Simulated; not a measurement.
# The band structure of InSe

Two layers of InSe, with a = 3.909 Å in the plane. These bands were taken from an LDA calculation with spin–orbit coupling by the program (a plane-wave cutoff of 420 eV and 12 × 12 × 1 k-points). Dots are the computed points. Zero is the top of the valence band.

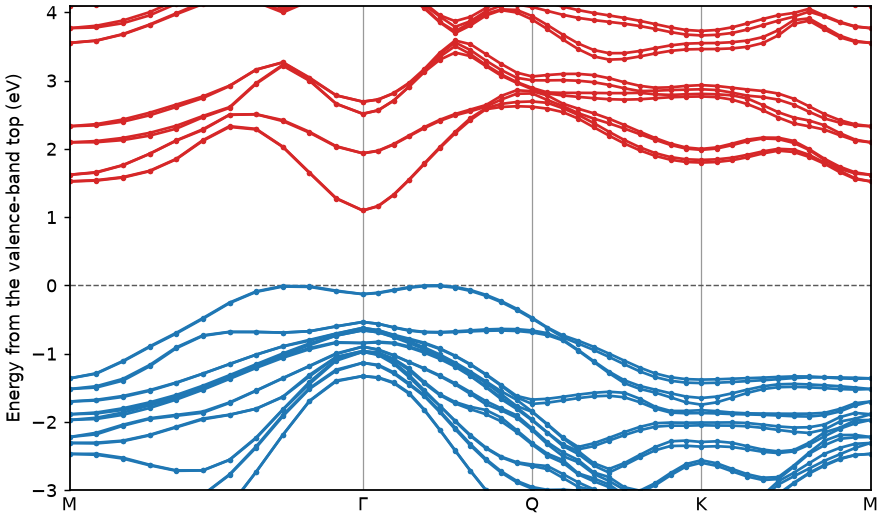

Along this path the valence-band top lies between Γ and Q (about 45 % of the way from Γ) and the conduction-band bottom at Γ. That makes an indirect gap of 1.10 eV. Vertical transitions start at 1.23 eV, at Γ. Another maximum, between Γ and M (about 27 % of the way from Γ), lies only 9 meV lower. LDA as a rule gives too small a gap, so the measured one is probably larger.

| point | highest filled (eV) | lowest empty (eV) | difference (eV) |
| --- | --- | --- | --- |
| M | −1.36 | 1.52 | 2.88 |
| Γ | −0.13 | 1.10 | 1.23 |
| Q | −0.47 | 2.62 | 3.09 |
| K | −1.38 | 1.80 | 3.18 |

Cost of the run (SCF, fields at the nuclei and bands, LDA+D3(BJ), spin-orbit, InSe, 8 atoms, k-mesh 12×12×1, cutoff 420 eV): 8.5 min of wall time on 4 threads of Arm Neoverse V1, shared host.
